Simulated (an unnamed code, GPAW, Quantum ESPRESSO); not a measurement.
# Angle-resolved view of the (100) face of bcc K (4-atom slab), part 2 of 7

How far below the vacuum do the levels of the (100) face of bcc K (4-atom slab) lie, and where along the normal do they sit?

unnamed code, Quantum ESPRESSO 7.5 and GPAW 26.7.0; DFT, LDA, plane-wave PAW, default files, scalar-relativistic (the session's first sound run).

So far, work function, upper face (eV): step 3 (relaxation) 2.42.

### Step 4. Layer-resolved bands, DOS and potential

The main run: bands along the zone's path, each state's share in the top and middle regions, the DOS and the planar potential.

Contents of input.yaml:

```yaml
crystal:
  lattice:
    - [5.225, 0.0, 0.0]
    - [0.0, 5.225, 0.0]
    - [0.0, 0.0, 20.8375]
  atoms:
    - { symbol: K, position: [1.0, 1.0, 0.6777782096] }
    - { symbol: K, position: [0.5, 0.5, 0.562687463] }
    - { symbol: K, position: [1.0, 1.0, 0.437312537] }
    - { symbol: K, position: [0.5, 0.5, 0.3222217904] }
kpoints:
  mp_grid: { grid: [8, 8, 1] }
scf:
  occupations: { method: fermi_dirac, width: 0.05 }
  n_extra_bands: 17
hamiltonian:
  xc: lda
  pseudopotentials: { kind: paw }
output:
  forces: true
  write_potential: true
  volumetric_format: []
  efg: { contact_densities: true }
  dos:
    projected: true
    de: 0.05
    e_range: [-30, 12]
    method: { smearing: { sigma: 0.15, scheme: gaussian } }
  eigenstates:
    kpoints:
      - [0.5, 0.5, 0.0]
      - [0.475, 0.475, 0.0]
      - [0.45, 0.45, 0.0]
      - [0.425, 0.425, 0.0]
      - [0.4, 0.4, 0.0]
      - [0.375, 0.375, 0.0]
      # [... 40 more points ...]
      - [0.5, 0.42857143, 0.0]
      - [0.5, 0.46428571, 0.0]
    e_range: [-8.0, 4.0]
    unfold:
      supercell_matrix: [[1, 0, 0], [0, 1, 0], [0, 0, 1]]
      layers:
        axis: 3
        edges: [0.13026, 0.379767, 0.442454, 0.557546, 0.620233, 0.86974]
```

Run with:

```bash
dft run input.yaml --threads 4 --pin off --max-ram 12288MiB --backend cpu --events-out ev --progress --plain --runs-dir out
```

Numbers of over 12 decimals in the logs are rounded to 6 here.

What it wrote:

```text
[...]
Crystal: 4 atoms, lattice volume = 568.877 Å³
Basis set: ecut = 420 eV, 11149 PW (Γ)
Bands: 35, of which v1, the nominal top of the filled ones, is band 18 counted from 1 (17 counted from 0)
Symmetry: 16 space group operations
[...]
k-points: 15 of 64
[...]
SCF iter   1: F=—  HF=-5984.503887 eV  |F-HF|=—  |Δ(HF+E_count)|=         —  Δρ=2.27e-3  dr2=1.75e-2  ethr=1.77e-3  ⟨swp⟩=7.7  Hψ=2980  notcnv=0  defer=37
[...]
SCF iter   7: F=-5984.501739 eV  HF=-5984.501739 eV  |F-HF|=4.49e-9  |Δ(HF+E_count)|=   3.06e-8  Δρ=1.39e-6  dr2=1.52e-8  ethr=2.78e-10  ⟨swp⟩=20.6  Hψ=4231  notcnv=0
SCF 1 converged in 7 iterations: F = -5984.501739 eV  dr2 = 1.52e-8
[...]
SCF converged after 7 iterations
Free energy (F): -5984.501739 eV
[...]
Internal energy: -5984.475930 eV  (E = F + TS)
E sigma→0 (E₀):  -5984.488835 eV
Entropy (-TS):   -0.025808 eV (-6.452 meV/atom)
Fermi energy:    -0.240793 eV
[...]
--- Forces (eV/Å), atoms counted from 1 ---
  atom   1  K      0.00000000     0.00000000     0.00509943
  atom   2  K      0.00000000     0.00000000    -0.05572120
  atom   3  K      0.00000000     0.00000000     0.05572120
  atom   4  K      0.00000000     0.00000000    -0.00509943
  max |Σ_I F_I| component: 2.60e-18 eV/Å
[...]
atom   1  K  V_zz =    +0.356928   η = 0.0000   by run symmetry: allowed
            electrostatic potential = -2056.029638 V   contact ρ = 34521.402443 e/Å³
  atom   2  K  V_zz =    +0.011286   η = 0.0000   by run symmetry: allowed
            electrostatic potential = -2056.370021 V   contact ρ = 34521.189522 e/Å³
  atom   3  K  V_zz =    +0.011286   η = 0.0000   by run symmetry: allowed
            electrostatic potential = -2056.370021 V   contact ρ = 34521.189522 e/Å³
  atom   4  K  V_zz =    +0.356928   η = 0.0000   by run symmetry: allowed
            electrostatic potential = -2056.029638 V   contact ρ = 34521.402443 e/Å³
--- Band table (eV; the first three rows and the last of 15) ---
  k-point 0: bands = [... 14 lower, -15.7894, -15.7894, -2.3267, -1.6031, -0.5473, 0.4283, 1.2021, 1.4399, ... 13 higher]
  k-point 1: bands = [... 14 lower, -15.7908, -15.7906, -2.2276, -1.5089, -0.4630, 0.5035, 1.2521, 1.2782, ... 13 higher]
  k-point 2: bands = [... 14 lower, -15.7937, -15.7935, -1.9355, -1.2321, -0.2170, 0.6452, 0.7301, 1.2195, ... 13 higher]
  k-point 14: bands = [... 14 lower, -15.7939, -15.7939, 0.3002, 0.3002, 0.5230, 0.5230, 0.9731, 0.9731, ... 13 higher]
```

Run time: 13 s. Hardware: 4 threads of Intel Xeon Platinum 8488C (Sapphire Rapids), shared host; peak memory 1.1 GiB; 47 s of CPU time.

This step gave:

```
free energy                                    : -5984.5017 eV
energy at zero smearing                        : -5984.4888 eV
smearing term TS                               : 0.02581 eV
Fermi energy                                   : -0.2408 eV
share of occupied states in no projected shell : 0.005 of the occupied states in the window
DOS at the Fermi level                         : 3.400 states/eV/cell
work function, upper face                      : 2.394 eV
work function, lower face                      : 2.394 eV
```

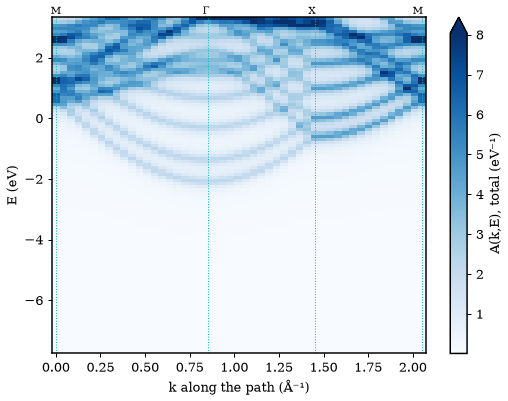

A(k,E), total over k along the path and E. Zero: Fermi level.

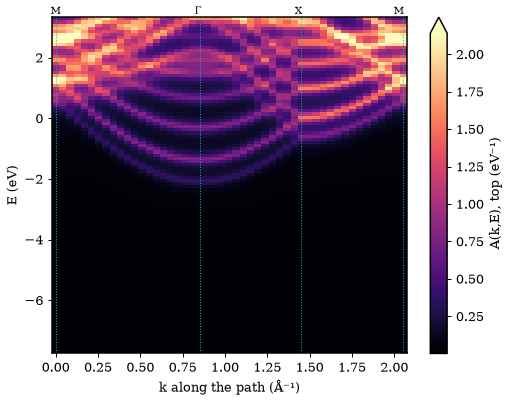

A(k,E), top over k along the path and E. Zero: Fermi level.

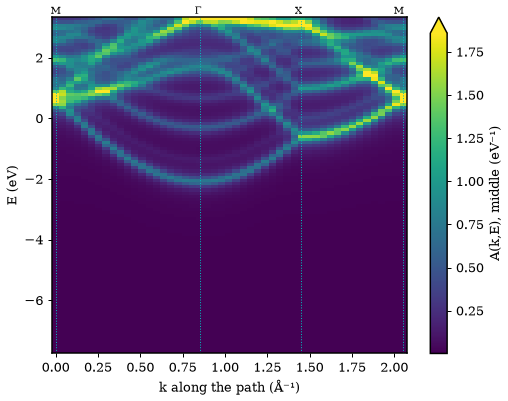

A(k,E), middle over k along the path and E. Zero: Fermi level.

Peaks of A(k,E) at the labelled points: for each region the eleven nearest the zero at most, each over 6 % of that point's highest, and the highest may be left out; weight and spread sum the levels within three half widths or 0.3 eV, so near peaks share levels. Peaks of the spectral function, the first 40 of 58 rows:

| point | weight on | E (eV) | A (1/eV) | weight near the peak | rms spread of levels (eV) |
| --- | --- | --- | --- | --- | --- |
| M | total | 0.58 | 6.21 | 4 | 0.111 |
| M | total | 0.74 | 6.523 | 4 | 0.111 |
| M | total | 1.24 | 9.046 | 4 | 0.031 |
| M | total | 1.94 | 5.258 | 2 | 0 |
| M | total | 2.6 | 9.361 | 6 | 0.198 |
| M | total | 3 | 5.568 | 6 | 0.198 |
| M | top | 0.76 | 1.069 | 0.545 | 0.111 |
| M | top | 1.24 | 2.989 | 1.376 | 0.031 |
| M | top | 1.94 | 1.694 | 0.634 | 0 |
| M | top | 2.6 | 3.712 | 2.257 | 0.188 |
| M | top | 3 | 1.843 | 2.257 | 0.188 |
| M | middle | 0.58 | 2.155 | 1.496 | 0.111 |
| M | middle | 0.74 | 2.205 | 1.496 | 0.111 |
| M | middle | 1.22 | 0.741 | 0.22 | 0.03 |
| M | middle | 1.94 | 1.313 | 0.564 | 0 |
| M | middle | 2.6 | 0.901 | 0.713 | 0.212 |
| M | middle | 3 | 0.928 | 0.713 | 0.212 |
| Γ | total | -2.08 | 2.256 | 1 | 0 |
| Γ | total | -1.36 | 2.3 | 1 | 0 |
| Γ | total | -0.3 | 2.3 | 1 | 0 |
| Γ | total | 0.68 | 2.411 | 1 | 0 |
| Γ | total | 1.48 | 3.278 | 3 | 0.197 |
| Γ | total | 1.68 | 3.68 | 3 | 0.197 |
| Γ | total | 1.92 | 3.585 | 3 | 0.225 |
| Γ | total | 2.22 | 3.234 | 2 | 0.153 |
| Γ | total | 2.7 | 3.116 | 1 | 0 |
| Γ | top | -2.08 | 0.385 | 0.161 | 0 |
| Γ | top | -1.36 | 0.798 | 0.357 | 0 |
| Γ | top | -0.3 | 0.785 | 0.347 | 0 |
| Γ | top | 0.68 | 0.68 | 0.285 | 0 |
| Γ | top | 1.46 | 0.85 | 0.454 | 0.115 |
| Γ | top | 1.68 | 0.796 | 0.74 | 0.212 |
| Γ | top | 1.92 | 0.958 | 0.801 | 0.216 |
| Γ | top | 2.22 | 0.999 | 0.634 | 0.152 |
| Γ | top | 2.7 | 0.611 | 0.175 | 0 |
| Γ | middle | -2.08 | 0.759 | 0.352 | 0 |
| Γ | middle | -0.3 | 0.536 | 0.241 | 0 |
| Γ | middle | 0.68 | 0.301 | 0.117 | 0 |
| Γ | middle | 1.68 | 0.853 | 0.542 | 0.151 |
| Γ | middle | 3.34 | 2.945 | 1.482 | 0.079 |

The DOS has structure finer than the step of the table below, so its rows give means over 2 eV, whole bins alone (the curve runs from -17.9 to 3.62 eV). Peaks (eV: height): total -15.9: 44.3, -15.6: 44.0, 3.1: 13.1; K 4s -1.2: 2.37, -0.5: 3.02, 0.1: 4.19; K 4p* 1.9: 8.95, 3.1: 13.0; K 3p -15.9: 44.3, -15.6: 43.9.

* holds the states left over by the projection beside any projected weight of its own. Table of DOS by E, zero at the Fermi level; means over each step; values in states/eV/cell:

| E (eV) | total | K 4s | K 4p* | K 3p |
| --- | --- | --- | --- | --- |
| -16 | 12.0 | 0.0214 | 0 | 12.0 |
| -14 | 0 | 0 | 0 | 0 |
| -12 | 0 | 0 | 0 | 0 |
| -10 | 0 | 0 | 0 | 0 |
| -8 | 0 | 0 | 0 | 0 |
| -6 | 0 | 0 | 0 | 0 |
| -4 | 0 | 0 | 0 | 0 |
| -2 | 0.765 | 0.753 | 0.0128 | 0 |
| 0 | 3.50 | 2.53 | 0.969 | 0 |
| 2 | 7.88 | 0.463 | 7.42 | 0 |

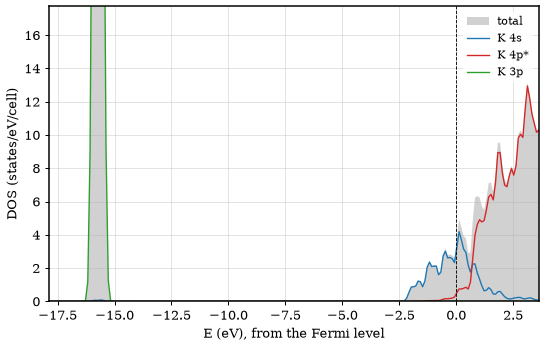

DOS, plotted against E. The peaks of deep states run off the scale.

Simulated valence spectra by photon energy, shown to 13 eV, since a deeper line would dwarf them at some energies; the 100 % can be that line's tail at the edge; this run's widths, added to any smearing of the DOS itself: Gaussian 0.15 eV, Lorentzian 0.1 eV plus 0.05 an eV of depth. Intensity against binding energy, zero at the Fermi level; values in % of the maximum within 13 eV:

| binding energy (eV) | 21.2 eV | 60 eV | 1486.7 eV | 9251.7 eV |
| --- | --- | --- | --- | --- |
| 0 | 53.8 | 41.4 | 37.2 | 51.2 |
| 2 | 21.7 | 16.0 | 20.0 | 26.1 |
| 4 | 0.398 | 6.29 | 5.98 | 2.19 |
| 6 | 0.135 | 8.83 | 8.38 | 2.71 |
| 8 | 0.0682 | 13.8 | 13.2 | 4.14 |
| 10 | 0.0411 | 24.8 | 23.8 | 7.44 |
| 12 | - | 57.0 | 56.0 | 17.4 |

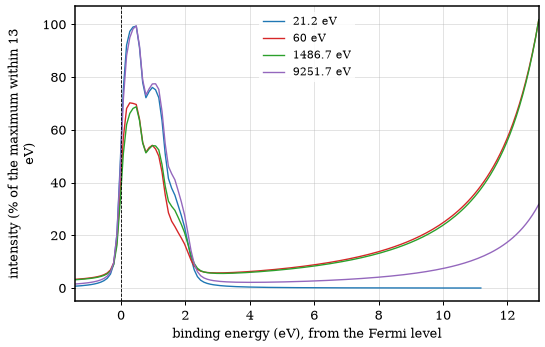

Intensity, plotted against binding energy.

Maxima picked by a test of local sharpness, so broad peaks and shoulders can be missing; peaks within 0.45 eV of a curve's cut are left out. Valence peaks, by row:

| photon energy (eV) | binding energy (eV) | height (% of the maximum within 13 eV) | main shell | its share (%) |
| --- | --- | --- | --- | --- |
| 21.2 | 0.95 | 76.15 | K 4s | 99.05 |
| 21.2 | 0.45 | 100 | K 4s | 98.06 |
| 60 | 15.85 | 3857 | K 3p | 99.99 |
| 60 | 0.95 | 54.32 | K 4s | 92 |
| 60 | 0.45 | 70.17 | K 4s | 92.91 |
| 60 | 0.25 | 70.34 | K 4s | 92.69 |
| 1487 | 15.75 | 3425 | K 3p | 99.98 |
| 1487 | 1 | 54.09 | K 4s | 92.8 |
| 1487 | 0.45 | 69.15 | K 4s | 94.01 |
| 9252 | 15.7 | 1059 | K 3p | 99.9 |
| 9252 | 1.05 | 77.57 | K 4s | 98.44 |
| 9252 | 0.45 | 100 | K 4s | 98.71 |

The planar mean, electrostatic potential oscillates, so the rows of the table below give means over windows of 2 Å about each position, cut where the curve ends. Its maxima inside the range that stand out by 2 % of the span (Å: eV): 8.0: 0.722, 10.4: 1.06, 12.9: 0.722. Its minima: 6.7: -2.76, 9.1: -2.59, 11.7: -2.59, 14.2: -2.76.

From the Fermi level. Table of planar mean, electrostatic potential by z; means over each step:

| z (Å) | planar mean, electrostatic potential (eV) |
| --- | --- |
| 0 | 2.39 |
| 2 | 2.39 |
| 4 | 2.22 |
| 6 | -0.400 |
| 8 | -0.547 |
| 10 | -0.300 |
| 12 | -1.05 |
| 14 | -1.20 |
| 16 | 1.82 |
| 18 | 2.36 |
| 20 | 2.39 |

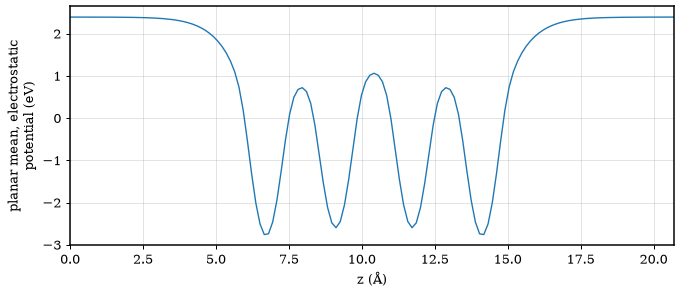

Planar mean, electrostatic potential against z.

The spectra weight each projected shell by its atomic cross section (Dirac–Hartree–Slater) and angular factor, for unpolarised light with the analyser at 54.7° from the beam. Broadening, on top of any smearing of the DOS itself: a Gaussian of 0.15 eV and a Lorentzian of 0.1 eV plus 0.05 times the binding energy (full widths), Fermi edge at 300 K. Each atom is damped by exp[−depth/(λ cos θ)], θ = 75° from the normal, λ from the universal curve. Curves are cut 10 eV under the photon energy, above any shell that the free atom's threshold puts out of reach, or at the lower edge of the window: 11.2 eV at 21.2 eV, 17.9 eV at 60 eV, 17.9 eV at 1486.7 eV and 17.9 eV at 9251.7 eV. A star in tables and legends marks shells that hold the states left over by the projection (0.5 % of the filled ones), a stand-in for orbitals that the files don't project on. Dipole terms alone, which is rough above 3 keV; no background, satellites or final-state effects.

Share of each shell in the spectrum's area (%), by photon energy:

| shell | 21.2 eV | 60 eV | 1486.7 eV | 9251.7 eV |
| --- | --- | --- | --- | --- |
| K 4s | 98.4 | 1.6 | 1.8 | 8.2 |
| K 3p | 0.0 | 98.4 | 98.2 | 91.7 |
| K 4p* | 1.6 | 0.0 | 0.0 | 0.0 |

Cross sections used, in Mb an electron:

| shell | 21.2 eV | 60 eV | 1486.7 eV | 9251.7 eV |
| --- | --- | --- | --- | --- |
| K 4s | 0.052 | 0.018 | 9.0e-5 | 1.1e-6 |
| K 3p | - | 0.18 | 8.2e-4 | 2.1e-6 |
| K 4p* | 0.019 | 0.0070 | 1.9e-5 | 4.9e-8 |

Regions along c: top from 12.9 to 18.1 Å, middle from 9.2 to 11.6 Å. The middle region lies between layers and holds no atom.

States with weight above 0.08 nearest the zero at M of the zone, within the window kept, -2.1 to 3.4 eV (levels that the program groups as degenerate share a row):

| E (eV) | weight, total | weight, top | weight, middle |
| --- | --- | --- | --- |
| 0.54 | 2.00 | 0.27 | 0.74 |
| 0.76 | 2.00 | 0.27 | 0.76 |
| 1.21 | 2.00 | 0.62 | 0.13 |
| 1.28 | 2.00 | 0.76 | 0.09 |
| 1.93 | 2.00 | 0.63 | 0.56 |
| 2.58 | 2.00 | 0.80 | 0.28 |
| 2.60 | 2.00 | 0.82 | 0.07 |
| 3.01 | 2.00 | 0.63 | 0.37 |

States with weight above 0.08 nearest the zero at Γ of the zone, within the window kept, -2.1 to 3.4 eV (levels that the program groups as degenerate share a row):

| E (eV) | weight, total | weight, top | weight, middle |
| --- | --- | --- | --- |
| -2.09 | 1.00 | 0.16 | 0.35 |
| -1.36 | 1.00 | 0.36 | 0.04 |
| -0.31 | 1.00 | 0.35 | 0.24 |
| 0.67 | 1.00 | 0.28 | 0.12 |
| 1.44 | 1.00 | 0.29 | 0.07 |
| 1.68 | 1.00 | 0.17 | 0.32 |
| 1.93 | 1.00 | 0.28 | 0.16 |
| 2.23 | 1.00 | 0.35 | 0.06 |
| 2.70 | 1.00 | 0.17 | 0.04 |
| 3.33 | 2.00 | 0.23 | 0.89 |

States with weight above 0.08 nearest the zero at X of the zone, within the window kept, -2.1 to 3.4 eV (levels that the program groups as degenerate share a row):

| E (eV) | weight, total | weight, top | weight, middle |
| --- | --- | --- | --- |
| -0.60 | 2.00 | 0.31 | 0.72 |
| 0.03 | 2.00 | 0.68 | 0.12 |
| 0.99 | 2.00 | 0.71 | 0.45 |
| 1.81 | 2.00 | 0.61 | 0.22 |
| 2.50 | 2.00 | 0.66 | 0.21 |
| 3.06 | 2.00 | 0.23 | 0.74 |
| 3.16 | 2.00 | 0.51 | 0.37 |

The largest force component on a free atom is 0.005 eV/Å, so the atoms are at rest for these settings too. At the Fermi level the DOS is 3.40 states/eV a cell.

(Continued in part 3 of 7.)

[Logs are printed without paths, hosts, clocks, repeated set-up lines and the standing remarks that a program may print on its own settings, such as how far it seeks lower states.]

[Hosts, paths, dates, database ids (printed as entryN), source tags and the programs' standing remarks are cut or masked in the printed files.]

[Maps of the electrostatic potential energy from the unnamed code leave out the sawtooth potential of an applied field or a dipole correction, so their vacuum need not be flat; work functions include it.]
